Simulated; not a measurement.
# YPd₃: X-ray emission and the states behind it

YPd₃, cubic, space group Pm3̄m (No. 221), a = 4.068 Å. Computed with LDA (a plane-wave cutoff of 420 eV and 8 × 8 × 8 k-points); the density of states was taken on 12 × 12 × 12 k-points. Each emission line was made from the density of states around the emitting atom, broadened by 0.2 eV (Gaussian, full width), by the core hole's lifetime and by 0.05 eV more for each eV of depth, for the lifetime of the hole that is left in the band, without transition matrix elements; energies count from the Fermi level, not from the core level.

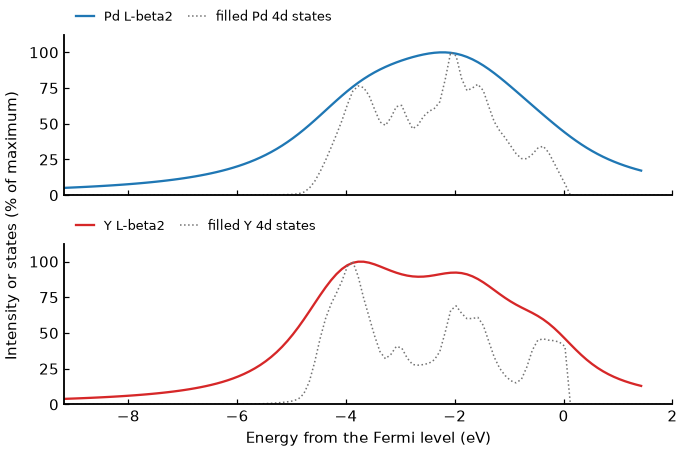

Maxima of at least 15 % of a line's height: Pd L-beta2 at −2.2 eV; Y L-beta2 at −3.8 eV (100 %) and −2.0 eV (92 %). Each line shows only some of the states around its own atom: Pd L-beta2 the d states of Pd; Y L-beta2 the d states of Y.

Measured cost: 4.1 s on 4 threads of Intel Xeon Platinum 8488C (Sapphire Rapids), shared host (SCF, states at listed k-points, bands and DOS, LDA, YPd3, 4 atoms, k-mesh 8×8×8, cutoff 420 eV, dense mesh 12×12×12).
